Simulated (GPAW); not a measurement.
# Electron bands of MoTe₂

MoTe₂ in the hexagonal space group P6₃/mmc, a = 3.518 Å and c = 13.974 Å. The plot shows bands taken from a PBE calculation by GPAW (a plane-wave cutoff of 450 eV). Dots are the computed points. Zero is the top of the valence band.

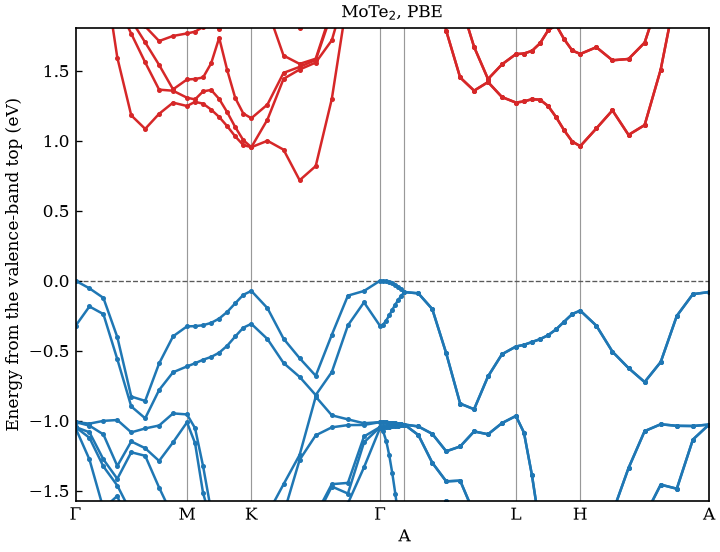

## Exercises

1. Where on the path does the valence band peak?
2. Where does the lowest empty state lie?
3. Is the gap on this path direct, and how large is it?

## Answers

1. At Γ.
2. Between K and Γ (about 38 % of the way from K).
3. Indirect, 0.72 eV; the smallest vertical gap is 1.03 eV.

No spin–orbit coupling is included, which for Te changes the bands noticeably.

Wall times in the study that this comes from, which may hold more runs than are used here (GPAW, PBE, Te2Mo, 6 atoms, cutoff 450 eV), all on 4 MPI ranks of Intel Xeon Platinum 8259CL at 2.50GHz (Skylake/Cascade Lake), shared host:

| run | k-mesh | wall time |
| --- | --- | --- |
| SCF | 6×6×2 | 28 s |
| bands | – | 75 s |

Each time is that of one step. Some steps read the files of earlier runs, which need not all be listed here.
